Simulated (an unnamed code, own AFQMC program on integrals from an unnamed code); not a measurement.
# SiH4+ (doublet): AFQMC on the coupled-cluster ladder, cc-pVDZ, part 2 of 2

unnamed code, Gaussian basis, and an in-house AFQMC program on its integrals; all values are calculated; cc-pVDZ, frozen cores.

## 9. CCSDT(Q) on UHF

in.yaml

```yaml
crystal:
  periodic: [false, false, false]
  atoms:
    - {symbol: Si, position_ang: [0.000000, 0.000000, 0.000000]}
    - {symbol: H, position_ang: [-0.011166, 1.090859, 1.083779]}
    - {symbol: H, position_ang: [-0.016843, -1.083830, 1.090736]}
    - {symbol: H, position_ang: [0.016843, 1.083830, -1.090736]}
    - {symbol: H, position_ang: [0.011166, -1.090859, -1.083779]}
basis:
  gaussian: {orbitals: cc-pVDZ}
total_charge: 1
magnetization: {spin_polarized: true, initial_magnetization: 1}
correlation: {method: ccsdt_q, electrons: outside_noble_gas}
```

Command:

```sh
dft run in.yaml --threads 1 --pin off --events-out ev --progress --plain --max-ram 1843MiB
```

Output, cut to the lines that bear on the results:

```text
Functional definition: HF
  name "HF"
  cite "Fock, Z. Phys. 61, 126 (1930) doi:10.1007/BF01340294"
  parent pbe
[...]
723 factors; integrals over basis functions are off by at most 2.1e-7 eV
[...]
mean field -7912.90605510 eV, -290.7939339647 hartree, gradient 1.9e-6 eV, S^2 0.800427; 1 other end points of the search recorded, 0 dependent functions left out
determinant -7912.90605510 eV, -290.7939339647 hartree, with singles and doubles -7916.43417618 eV, -290.9235900228 hartree
determinant -7909.57470765 eV, -290.6715092039 hartree, with singles and doubles -7914.30568865 eV, -290.8453695489 hartree
5 core orbitals not correlated: weight in the atoms' cores, before any rotation towards them, 1.000 or more for the frozen orbitals, at most 0.000 for the correlated occupied ones
reference -7912.90605510 eV, -290.7939339647 hartree; 4, 3 occupied and 29, 30 virtual orbitals, 723 factors
second order -2.65245312 eV of doubles, -0.00000000 eV of singles
cycle   1  -3.22248300 eV  change   -5.7e-1 eV  update   6.5e-2
[...]
cycle  11  -3.60199729 eV  change   -1.8e-7 eV  update   8.3e-7
perturbative correction -0.00177558 eV, -0.0000652514 hartree
Total energy: -7916.50982798 eV, -290.9263701750 hartree
```

Run time: 3.8 s. Hardware: 1 thread of Arm Neoverse V2, shared host.

From the report: ⟨S²⟩ of the determinant 0.800 (pure doublet: 0.75); correlation -3.6038 eV; T1 0.018; largest double amplitude 0.06.

## 10. Phaseless AFQMC, CISD trial on UHF

It reads the integrals that the CCSD(T) run on this determinant wrote.

Command:

```sh
afqmc ham --method phaseless --trial cisd --walkers 60 --populations 1 --least-time 40 --time-step 0.005 --steps-per-block 50 --equilibration-blocks 28 --max-blocks 300 --target-error 0.00032 --factor-cut 1e-05 --start spin_pure --seed 4655 --release-times 0.24,0.51,0.99,1.62,2.4 --release-step 0.03 --release-every 4 --taylor-order 6
```

Output:

```text
orbitals 33  electrons 4 3  factors 243 of 353
reference energy -290.79393336 Eh
CCSD correlation -0.12884424 Eh in 10 cycles, weight of the determinant in the CISD state 0.9156
energy of the start -290.921906 Eh
 block  time / (1/Eh)  mean weight  energy / Eh
     1     0.250  0.9988  -290.921413
     2     0.500  1.0003  -290.922249
     3     0.750  1.0000  -290.924006
     4     1.000  0.9982  -290.924079
     5     1.250  0.9985  -290.924704
     6     1.500  1.0005  -290.925230
     7     1.750  0.9995  -290.926859
     8     2.000  1.0013  -290.924991
     9     2.250  0.9987  -290.925106
    10     2.500  0.9976  -290.926034
    13     3.250  1.0002  -290.927342
    17     4.250  0.9980  -290.925074
    21     5.250  1.0001  -290.925669
    25     6.250  0.9991  -290.925676
    29     7.250  1.0001  -290.924868
    33     8.250  0.9996  -290.925513
    37     9.250  0.9993  -290.925504
    41    10.250  0.9989  -290.925624
    45    11.250  0.9986  -290.925060
    49    12.250  1.0010  -290.924981
    53    13.250  0.9989  -290.928236
    57    14.250  1.0016  -290.926271
    61    15.250  1.0001  -290.926292
    65    16.250  0.9999  -290.926569
    69    17.250  1.0010  -290.924402
    73    18.250  1.0015  -290.924422
    77    19.250  1.0003  -290.923812
    81    20.250  1.0012  -290.925084
    85    21.250  0.9995  -290.924373
    89    22.250  1.0005  -290.925955
    93    23.250  0.9983  -290.925671
    97    24.250  1.0006  -290.923939
   101    25.250  1.0011  -290.924957
   105    26.250  1.0008  -290.924683
   109    27.250  1.0007  -290.925573
   113    28.250  0.9993  -290.924515
   117    29.250  1.0000  -290.925073
   121    30.250  1.0008  -290.926296
   125    31.250  1.0003  -290.926221
   129    32.250  1.0012  -290.925085
   133    33.250  0.9995  -290.925143
   137    34.250  1.0008  -290.926372
   141    35.250  0.9998  -290.925959
   145    36.250  1.0006  -290.926828
   149    37.250  0.9996  -290.928641
   153    38.250  1.0018  -290.926378
   157    39.250  1.0008  -290.925444
   161    40.250  1.0008  -290.925470
   165    41.250  0.9995  -290.924594
   169    42.250  1.0013  -290.923486
   173    43.250  1.0000  -290.925215
   177    44.250  0.9989  -290.925719
   181    45.250  0.9977  -290.927433
   185    46.250  1.0014  -290.927503
blocks merged  error / Eh  count
     1  0.000091  160
     2  0.000112  80
     4  0.000145  40
     8  0.000164  20
    16  0.000159  10
released: time / (1/Eh)  energy / Eh  error  mean overlap
  0.24  -290.925622  0.000178  1.0100
  0.51  -290.925951  0.000171  1.0113
  0.99  -290.926234  0.000163  1.0046
  1.62  -290.926392  0.000184  1.0049
  2.40  -290.926693  0.000292  0.9983
energy -290.925614 +/- 0.000164 Eh
```

Energy -7916.4893 ± 0.0045 eV. Caveats: constraint bias not in the error.

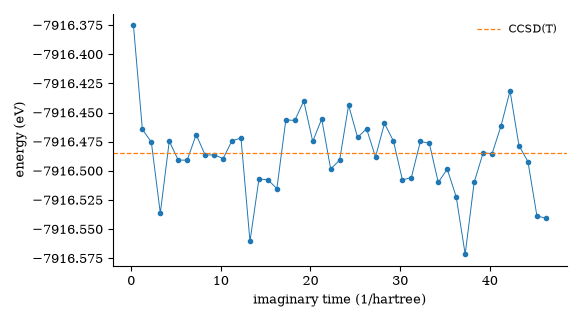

Block energies along the walk.

## 11. Free-projection AFQMC, CISD trial on UHF

It reads the integrals that the CCSD(T) run on this determinant wrote.

Command:

```sh
afqmc ham --method free --trial cisd --walkers 60 --time-step 0.03 --max-blocks 80 --target-error 0.00032 --factor-cut 1e-05 --seed 3787 --times 0,0.3,0.6,1.2,1.8,2.4,3.6,4.8,6 --taylor-order 8
```

Output:

```text
orbitals 33  electrons 4 3  factors 243 of 353
reference energy -290.79393336 Eh
CCSD correlation -0.12884424 Eh in 10 cycles, weight of the determinant in the CISD state 0.9156
repeat  energy at the last time / Eh  error
    10  -290.927811  0.001247
    20  -290.926980  0.000723
    30  -290.927190  0.000520
    40  -290.926813  0.000442
    50  -290.926605  0.000399
    60  -290.926370  0.000354
    70  -290.926518  0.000324
time / (1/Eh)  energy / Eh  error  mean overlap
  0.00  -290.922752  0.000047  1.0919
  0.30  -290.924517  0.000074  1.0940
  0.60  -290.925364  0.000090  1.0915
  1.20  -290.926023  0.000093  1.0887
  1.80  -290.926106  0.000101  1.1021
  2.40  -290.926174  0.000129  1.1088
  3.60  -290.926238  0.000158  1.1061
  4.80  -290.926505  0.000230  1.1018
  6.00  -290.926522  0.000319  1.0972
energy -290.926522 +/- 0.000319 Eh
```

Hardware: 1 thread of Arm Neoverse V2, shared host.

Energy -7916.5140 ± 0.0087 eV. Caveats: remainder of the start not in the error.

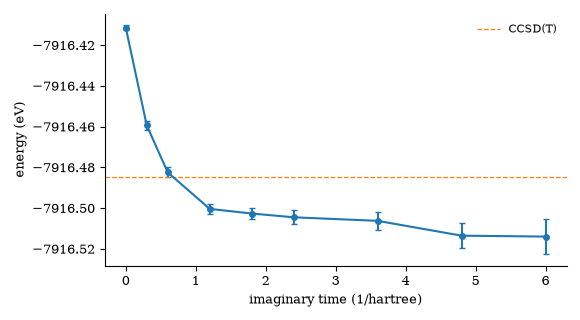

Energy against projection time, with error bars.

## 12. Phaseless AFQMC, CID trial on UHF (settings varied)

It reads the integrals that the CCSD(T) run on this determinant wrote.

Command:

```sh
afqmc ham --method phaseless --trial cid --walkers 80 --populations 1 --least-time 40 --time-step 0.05 --steps-per-block 50 --equilibration-blocks 40 --max-blocks 80 --target-error 0.00064 --factor-cut 1e-05 --start determinant --seed 7357 --taylor-order 1
```

Output:

```text
orbitals 33  electrons 4 3  factors 243 of 353
reference energy -290.79393336 Eh
CCSD correlation -0.12884424 Eh in 10 cycles, weight of the determinant in the CISD state 0.9156
energy of the start -290.922621 Eh
 block  time / (1/Eh)  mean weight  energy / Eh
     1     2.500  1.5274  -290.927725
     2     5.000  1.1745  -290.928297
     3     7.500  1.0706  -290.929026
     4    10.000  1.0092  -290.928339
     5    12.500  0.9904  -290.927732
     6    15.000  1.0201  -290.927981
     7    17.500  1.0308  -290.928901
     8    20.000  1.0194  -290.930620
     9    22.500  0.9902  -290.927383
    10    25.000  1.0149  -290.929460
    11    27.500  0.9999  -290.928149
    12    30.000  1.0135  -290.930040
    13    32.500  1.0485  -290.929479
    14    35.000  1.0027  -290.928672
    15    37.500  0.9890  -290.927733
    16    40.000  1.0155  -290.928670
    17    42.500  0.9835  -290.928839
    18    45.000  1.0247  -290.929929
    19    47.500  1.0012  -290.928936
    20    50.000  1.0122  -290.928619
    21    52.500  0.9803  -290.930204
    22    55.000  0.9876  -290.928701
    23    57.500  1.0188  -290.928276
    24    60.000  0.9796  -290.927946
    25    62.500  0.9958  -290.930147
    26    65.000  1.0175  -290.929093
    27    67.500  0.9987  -290.929165
    28    70.000  0.9843  -290.930376
    29    72.500  1.0051  -290.929497
    30    75.000  0.9731  -290.928385
    31    77.500  1.0017  -290.928090
    32    80.000  1.0093  -290.928447
    33    82.500  0.9984  -290.929487
    34    85.000  1.0094  -290.927922
    35    87.500  1.0148  -290.930239
    36    90.000  0.9592  -290.928593
    37    92.500  0.9411  -290.927420
    38    95.000  1.0518  -290.928975
    39    97.500  0.9989  -290.929387
    40   100.000  0.9818  -290.929514
    41   102.500  0.9957  -290.929850
    42   105.000  1.0270  -290.927548
    43   107.500  0.9970  -290.926677
    44   110.000  0.9584  -290.928378
    45   112.500  0.9454  -290.930600
    46   115.000  0.9856  -290.928984
    47   117.500  0.9749  -290.928635
    48   120.000  0.9675  -290.928428
    49   122.500  0.9799  -290.929170
    50   125.000  0.9719  -290.927585
    51   127.500  0.9828  -290.929540
    52   130.000  1.0366  -290.926808
    53   132.500  1.0187  -290.928080
    54   135.000  0.9914  -290.928237
    55   137.500  0.9940  -290.928010
    56   140.000  0.9749  -290.930283
    57   142.500  1.0181  -290.929100
    58   145.000  1.0013  -290.928859
    59   147.500  0.9820  -290.927450
    60   150.000  1.0125  -290.930283
blocks merged  error / Eh  count
     1  0.000252  20
     2  0.000197  10
energy -290.928616 +/- 0.000252 Eh
```

Energy -7916.5709 ± 0.0069 eV. The run doesn't count as converged. Caveats: constraint bias not in the error; error not settled.

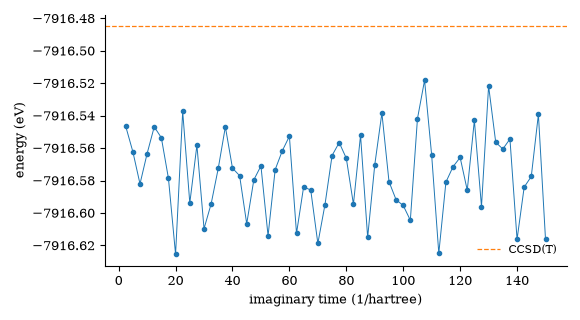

Block energies along the walk.

## 13. All levels side by side

On the UHF determinant, counted from CCSDT(Q) (a yardstick, not exact):

```
                                                   level  energy (eV)  from CCSDT(Q) (kJ/mol)  statistical error (kJ/mol)
                                                      HF   -7912.9060                  +347.7                                     
                                                     MP2   -7915.5585                   +91.8                                     
                                                    CCSD   -7916.4121                    +9.4                                     
                                                 CCSD(T)   -7916.4848                    +2.4                                     
                                                CCSDT(Q)   -7916.5098                     0.0                                     
     Phaseless AFQMC, CISD trial, step 0.005, 60 walkers   -7916.4893                    +2.0                         0.4
Free-projection AFQMC, CISD trial, step 0.03, 60 walkers   -7916.5140                    -0.4                         0.8
```

The functionals' totals stand on their own zeros and serve differences with other points: PBE -7925.388 eV; r2SCAN -7928.885 eV; PBE0 -7926.179 eV; B3LYP -7930.380 eV; wB97M-V -7928.403 eV; B2PLYP -7925.901 eV.

## 14. Outcome

What follows sums up all 2 parts.

| quantity | value |
| --- | --- |
| CCSD(T) on UHF from CCSDT(Q) | +2.4 kJ/mol |
| Phaseless AFQMC, CISD trial on UHF from CCSDT(Q) | +2.0 ± 0.4 kJ/mol |
| Free-projection AFQMC, CISD trial on UHF from CCSDT(Q) | -0.4 ± 0.8 kJ/mol |

On UHF the phaseless walk with the CISD trial lies +2.0 kJ/mol from CCSDT(Q), 5 times its error bar. Free projection has no constraint; at the last time it gives -0.4 ± 0.8 kJ/mol, and from a start that isn't spin pure other spins can mix in. Error bars are statistical and leave out the constraint, the time step and what remains of the start.
